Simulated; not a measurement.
**Run report: H₂, geometry relaxation**

- system: H₂
- method: RKS PBE0-D4/def2-TZVP

Figures and captions count atoms from 1; the log counts them from 0 in places.

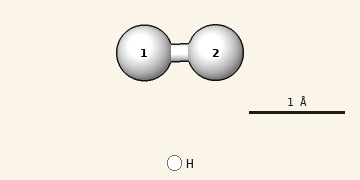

The input geometry (ball-and-stick view, seen on its broad side; atoms are numbered from 1 in the order of the input). Bond lengths as drawn: H–H 0.75 Å.

## Input file
```yaml
crystal:
  periodic: [false, false, false]
  atoms:
    - {symbol: H, position_ang: [0.458003, 2.002871, 1.097829]}
    - {symbol: H, position_ang: [-0.232827, 1.941146, 1.380139]}
basis:
  gaussian: {orbitals: def2-TZVP}
hamiltonian: {xc: pbe0, dispersion: d4}
relax: {f_tol: 0.005, max_steps: 200}
```

Command:
```bash
dft run in.yaml --threads 8 --pin off --events-out ev --progress --plain --max-ram 19148MiB
```

## Log
```
Functional definition: PBE0
  name "PBE0"
  cite "Adamo & Barone, J. Chem. Phys. 110, 6158 (1999) doi:10.1063/1.478522"
  cite "Perdew, Burke & Ernzerhof, Phys. Rev. Lett. 77, 3865 (1996) doi:10.1103/PhysRevLett.77.3865"
  parent pbe
  parameter a = 0.25
  parameter kappa = 0.804
  parameter beta = 0.06672455060314922
  exchange = (1 - a)*pbe_x(kappa = kappa, mu = beta*pi^2/3) + a*exact_x
  correlation = pbe_c(beta = beta)
88 factors; their error is unknown
mean field evaluation 1: about -31.7049 eV, gradient 5.0e0 eV
mean field evaluation 2: about -31.7887 eV, gradient 7.3e-1 eV
mean field evaluation 4: about -31.7885 eV, gradient 5.9e-2 eV
mean field evaluation 8: about -31.7885 eV, gradient 1.7e-5 eV
mean field -31.78851908 eV, -1.1682065292 hartree, gradient 1.7e-5 eV, S^2 0.000000; 0 other end points of the search recorded, 0 dependent functions left out
the calculation of the forces begins
reference -31.78853496 eV, -1.1682071128 hartree; 1, 1 occupied and 11, 11 virtual orbitals, 88 factors
relax step   1: F+E_penalty+E_count = -31.79012657 eV  Δ(F+E_penalty+E_count) = +0.000e0 eV  max|allowed force component| = 8.981e-2 eV/Å  Δτ_max = 0.0000 Å  (15 SCF iters, accepted)
these checks for a lower state are left out or cut short: starts, cluster_reference, orbital_swaps, neighbouring_geometries, increment
88 factors; their error is unknown
mean field evaluation 16: about -31.7887 eV, gradient 8.2e-6 eV
mean field -31.78865268 eV, -1.1682114389 hartree, gradient 8.2e-6 eV, S^2 0.000000; 0 other end points of the search recorded, 0 dependent functions left out
the calculation of the forces begins
reference -31.78866855 eV, -1.1682120219 hartree; 1, 1 occupied and 11, 11 virtual orbitals, 88 factors
relax step   2: F+E_penalty+E_count = -31.79025924 eV  Δ(F+E_penalty+E_count) = -1.327e-4 eV  max|allowed force component| = 1.886e-3 eV/Å  Δτ_max = 0.0013 Å  (18 SCF iters, accepted)
88 factors; their error is unknown
mean field -31.78865268 eV, -1.1682114389 hartree, gradient 8.1e-6 eV, S^2 0.000000; 1 other end points of the search recorded, 0 dependent functions left out
the calculation of the forces begins
reference -31.78866855 eV, -1.1682120219 hartree; 1, 1 occupied and 11, 11 virtual orbitals, 88 factors
Total energy: -31.79027510 eV, -1.1682710618 hartree
Atom 0 at     0.456775     2.002761     1.098331 Å, force    -0.001886    -0.000169     0.000771 eV/Å
Atom 1 at    -0.231599     1.941256     1.379637 Å, force     0.001886     0.000169    -0.000771 eV/Å
Dipole moment:    -0.000000    -0.000000     0.000000 e Å
```

## Trajectory as extended XYZ (Å, eV, eV/Å), 2 frames, from step=1 to step=2
```
2
Properties=species:S:1:pos:R:3:forces:R:3 step=1 energy=-31.79013
H     0.4580    2.0029    1.0978   -0.0898  -0.0080   0.0367
H    -0.2328    1.9411    1.3801    0.0898   0.0080  -0.0367
2
Properties=species:S:1:pos:R:3:forces:R:3 step=2 energy=-31.79026
H     0.4568    2.0028    1.0983   -0.0019  -0.0002   0.0008
H    -0.2316    1.9413    1.3796    0.0019   0.0002  -0.0008
```

## Summary

| quantity | value |
| --- | --- |
| outcome | converged |
| total energy | −31.7903 eV |
| mean-field energy | −31.7887 eV |
| dispersion energy | −0.0016 eV |
| SCF solution under orbital rotations | stable |
| largest force (length of the vector) at the end | 0.002 eV/Å |
| dipole moment | 0.00 D |
| hardware | 8 threads of Intel Xeon, 31 GiB of memory available, shared host |
| peak memory | 0.48 GiB |

Run time: the PBE0-D4/def2-TZVP relaxation behind this (2 atoms in its input) needed 0.1 s on 8 threads of Intel Xeon 6975P-C. The machine was shared, and the program was a development build.
